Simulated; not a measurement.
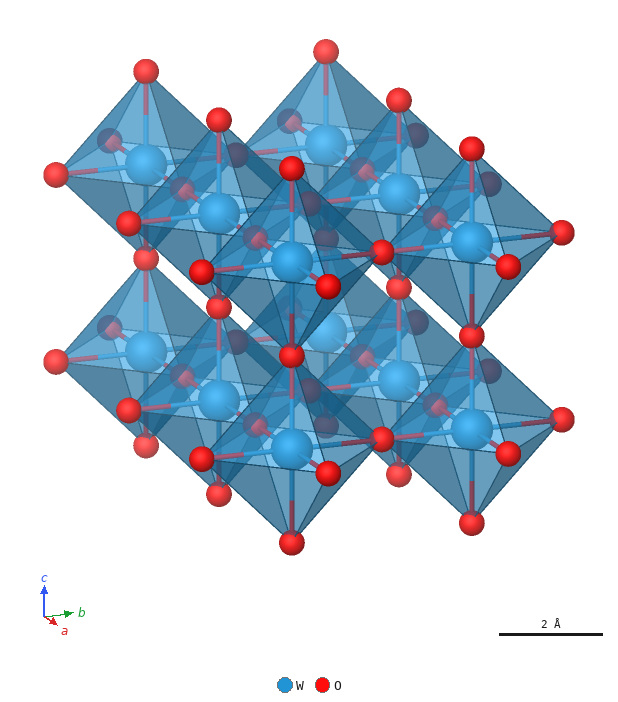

Figure 1. The structure (polyhedral view of the cell of the calculation, repeated 2 × 1 × 1, seen slightly off an axis; polyhedra are completed across the faces of the cell).

# Run report: WO3, single-point calculation

The run: single-point calculation of WO3 (Pm-3m, 4 atoms in the cell). Method and program: DFT LDA, scalar-relativistic, plane waves, PAW, no spin polarisation.

The structure derives from a Materials Project entry.

**The input**
```yaml
crystal:
  lattice:
    - [3.80620475, 0.0, 0.0]
    - [0.0, 3.80620475, 0.0]
    - [0.0, 0.0, 3.80620475]
  atoms:
    - { symbol: W, position: [0.0, 0.0, 0.0] }
    - { symbol: O, position: [0.0, 0.0, 0.5] }
    - { symbol: O, position: [0.0, 0.5, 0.0] }
    - { symbol: O, position: [0.5, 0.0, 0.0] }
basis:
  ecutwfc: 420
kpoints:
  mp_grid: { grid: [6, 6, 6] }
hamiltonian:
  xc: lda
scf:
  occupations: { method: gaussian, width: 0.1 }
output:
  forces: true
  stress: true
  eigenvalues: true
```

Run on 1 thread of Arm Neoverse V2, 24 GiB of memory available, shared host.

Launched with:
```bash
dft run input.yaml --threads 1 --pin off --max-ram 3072MiB --backend cpu --events-out ev --progress --plain --runs-dir out
```

**What the program printed**
```
Engine: dft, aarch64-unknown-linux-gnu
Pseudopotentials: kind: paw
Pseudopotential: W, paw, valence charge 14, recommended cutoff 420 eV (normal), W.paw
Pseudopotential: O, paw, valence charge 6, recommended cutoff 420 eV (normal), O.paw
Functional definition: SPW92
  exchange = slater_x
  correlation = pw_c
Crystal: 4 atoms, lattice volume = 55.141 Å³
Basis set: ecut = 420 eV, 1045 PW (Γ)
Bands: 20, of which v1, the nominal top of the filled ones, is band 16 counted from 1 (15 counted from 0)
Symmetry: 48 space group operations
Space group: Pm-3m (ITA 221), of the structure as read, at distance tolerance 3.8e-5 Å
k-points: 20 of 216
Non-local potential: W, projectors of the file, l = 0: 3, l = 1: 2, l = 2: 2, l = 3: 1
Non-local potential: O, projectors of the file, l = 0: 2, l = 1: 2, l = 2: 1
PAW form: soft (Blöchl's): semilocal exchange-correlation on the pseudo side does not see the compensation charge
PAW frozen core: W, regenerated for the run's functional, and the local potential with it (the file was generated under x = pbe(κ = 0.804, μ = 0.2195149727645171), c = pbe(β = 0.06672455060314922))
PAW frozen core: O, regenerated for the run's functional, and the local potential with it (the file was generated under x = pbe(κ = 0.804, μ = 0.2195149727645171), c = pbe(β = 0.06672455060314922))
PAW one-centre angular grid: W, 590 points (default); XC on 64 Gauss nodes
PAW one-centre angular grid: O, 110 points (default); XC on 64 Gauss nodes
Initial density: superposition of atomic densities (neutral atoms: chi_scale 0, normalization atom), corrected by the library's trained network
Initial wavefunctions: pseudopotential atomic-orbital guess
Functional: x = slater, c = lda
SCF iter   1: F=—  HF=-11796.670146 eV  |F-HF|=—  |Δ(HF+E_count)|=         —  Δρ=1.98e-2  dr2=2.13e-1  ethr=1.77e-3  ⟨swp⟩=5.7  Hψ=1944  notcnv=0
preconditioner: auto → Resta (q_TF=auto, 2.492 Å⁻¹)  ε∞=5.9  [insulator: Δε(μ)=0.222 eV  Ē_g=11.038 eV  σ=0.100 eV  W_gap=0.88  n_scr=18 (ndim 8)  ℏωp=24.5 eV  f_vac=0.201  D(μ)=0.38/eV (n_scr^D=0)  ε∞_Penn≈5.9]
SCF iter   2: F=—  HF=-11796.634237 eV  |F-HF|=—  |Δ(HF+E_count)|=   3.59e-2  Δρ=8.45e-3  dr2=3.16e-2  ethr=6.66e-4  ⟨swp⟩=2.3  Hψ=798  notcnv=0
SCF iter   3: F=—  HF=-11796.627786 eV  |F-HF|=—  |Δ(HF+E_count)|=   6.45e-3  Δρ=2.29e-3  dr2=1.89e-3  ethr=9.86e-5  ⟨swp⟩=2.1  Hψ=629  notcnv=0
SCF iter   4: F=—  HF=-11796.627396 eV  |F-HF|=—  |Δ(HF+E_count)|=   3.91e-4  Δρ=4.02e-4  dr2=1.23e-4  ethr=5.91e-6  ⟨swp⟩=2.8  Hψ=759  notcnv=0
SCF iter   5: F=—  HF=-11796.627422 eV  |F-HF|=—  |Δ(HF+E_count)|=   2.67e-5  Δρ=1.16e-4  dr2=1.90e-5  ethr=3.83e-7  ⟨swp⟩=2.7  Hψ=633  notcnv=0
SCF iter   6: F=—  HF=-11796.627435 eV  |F-HF|=—  |Δ(HF+E_count)|=   1.23e-5  Δρ=7.48e-5  dr2=4.51e-6  ethr=5.93e-8  ⟨swp⟩=2.5  Hψ=606  notcnv=0
SCF iter   7: F=-11796.627436 eV  HF=-11796.627436 eV  |F-HF|=7.18e-8  |Δ(HF+E_count)|=   1.19e-6  Δρ=8.56e-6  dr2=4.10e-8  ethr=3.13e-10  ⟨swp⟩=4.5  Hψ=1798  notcnv=0
SCF 1 converged in 7 iterations: F = -11796.627436 eV  dr2 = 4.10e-8
  greatest PAW one-centre occupation: 1.000 electrons in one spin orbital (limit 2), on the W atom at site 0 (counted from 0), in its partial waves of l = 0
```

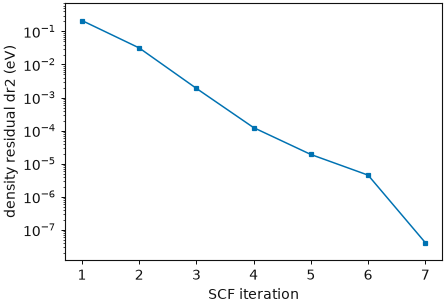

Figure 2. Convergence of the self-consistent field: density residual dr2 against the SCF iteration. The residual falls at every step.

```
SCF converged after 7 iterations
Free energy (F): -11796.627436 eV
Harris-Foulkes:  -11796.627436 eV  (|F-HF|=7.18e-8)
Internal energy: -11796.627430 eV  (E = F + TS)
E sigma→0 (E₀):  -11796.627433 eV
Entropy (-TS):   -0.000006 eV (-0.001 meV/atom)
Fermi energy:    5.980963 eV
--- Per-component energies (eV) ---
  E_band       = -360.270604
  E_kinetic    = 966.062038
  E_local      = -2726.208428  (includes V_loc(G=0)·N_el)
  E_nonlocal   = 152.368647
  E_hartree    = 999.620196
  E_xc         = -478.331133
  E_vxc        = -513.041908  (∫ρ·V_xc dr)
  E_paw        = -8749.672404  (= ΣΔE_a)
  E_vpaw       = -238.702024  (= ΣTr[D̂ρ^β])
  E_aug_tail   = 0.007572  (compensation charges beyond the density's cutoff)
  E_ewald      = -1961.047836
  E_core_change = 0.573917  (= ΣΔE_core)
  E_smearing   = -0.000006  (= −TS)
  E_closure    = 0.000000  (closes the sum)
  Σ components = -11796.627436   (vs F -11796.627436, Δ=0.00e0)
--- Forces (eV/Å), atoms counted from 1 ---
  atom   1  W      0.00000000    -0.00000000     0.00000000
  atom   2  O      0.00000000    -0.00000000    -0.00000000
  atom   3  O      0.00000000    -0.00000000     0.00000000
  atom   4  O      0.00000000    -0.00000000    -0.00000000
  max |Σ_I F_I| component: 2.56e-29 eV/Å
--- Stress (GPa, compression-positive) ---
       -5.872077       0.000000      -0.000000
        0.000000      -5.872077       0.000000
        0.000000       0.000000      -5.872077
  P = ⅓ Tr σ = -5.8721 GPa (-58.721 kbar)
--- Band table (eV; the first three rows and the last of 20) ---
  k-point 0: bands = ["-69.0164", "-33.2340", "-33.2340", "-33.2340", "-12.4617", "-11.6254", "-11.6254", "2.5927", "2.5927", "2.5927", "4.5331", "4.5331", "4.5331", "4.6637", "4.6637", "4.6637", "6.2346", "6.2346", "6.2346", "11.3520"]
  k-point 1: bands = ["-69.0164", "-33.2520", "-33.2332", "-33.2332", "-12.3384", "-11.6197", "-11.4168", "1.6816", "2.5368", "2.5368", "3.7758", "3.7758", "3.9537", "4.4509", "4.6251", "4.6251", "6.2485", "7.4184", "7.4184", "11.3551"]
  k-point 2: bands = ["-69.0163", "-33.2875", "-33.2313", "-33.2313", "-12.1966", "-11.6080", "-10.7904", "-0.3320", "2.2944", "2.2944", "3.1459", "3.1459", "3.3888", "4.2968", "4.6336", "4.6336", "6.2766", "9.0306", "9.0306", "11.3614"]
  k-point 19: bands = ["-69.0159", "-33.2969", "-33.2969", "-33.2969", "-10.2902", "-10.2902", "-10.2902", "-1.4452", "-1.4452", "-0.9220", "0.2543", "0.2543", "0.2543", "5.7141", "5.7141", "5.7141", "11.1573", "11.1573", "11.1573", "14.4216"]
```

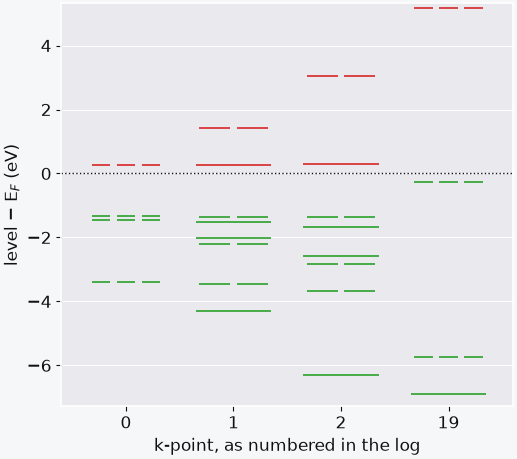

Figure 3. Kohn–Sham levels near the Fermi level (dotted) at the few k-points that the log prints; levels within 0.02 eV of each other stand side by side. Among these points the highest filled and lowest empty levels are 0.52 eV apart, which is the gap on the mesh.

**Key numbers**

| quantity | value |
| --- | --- |
| outcome | converged |
| space group (tolerance 0.01 Å) | Pm-3m (221) |
| electrons treated | 32 |
| free energy | −11796.6274 eV |
| Fermi energy | 5.981 eV |
| gap on the k-point mesh | 0.52 eV |
| pressure | −5.87 GPa |
| largest force (length of the vector) | under 0.001 eV/Å |
| wall time | 1.7 s |
| peak memory | 0.28 GiB |

**Notes**

Spin–orbit coupling is left out, which matters for W. The cell is under a tension of 5.9 GPa at this level, so it is not at its equilibrium volume.
